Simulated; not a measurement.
# Cs₂HfF₆: crystal structure

Cs₂HfF₆ (space group P3̄m1, No. 164), a = 6.345 Å and c = 4.993 Å. The picture shows the structure after relaxing cell and atoms with PBEsol.

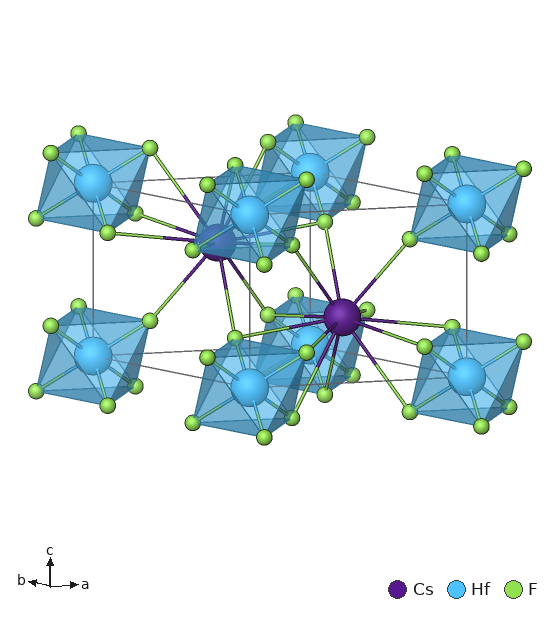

The Hf atoms sit inside the shaded polyhedra. The frame is the conventional cell. Atoms beyond the cell are drawn where they complete the neighbours of those inside.

Each Cs has twelve F neighbours, three at 3.09 Å and nine at 3.20–3.29 Å, at the corners of a distorted anticuboctahedron. Around each Hf lie six F, at the corners of an octahedron, 2.01 Å away. No two HfF₆ octahedra have an atom in common. Each F is bound to four Cs and one Hf. The bonds link all atoms into one three-dimensional net.

The conventional cell holds 1 formula unit in 174.1 Å³, which makes a density of 5.33 g/cm³. Whether Cs₂HfF₆ takes this structure at room conditions isn't tested here.

Run time: 12 s on 4 threads of Arm Neoverse V2, shared host (cell relaxation, PBEsol, Cs2HfF6, 9 atoms, k-mesh 5×5×6, cutoff 420 eV).
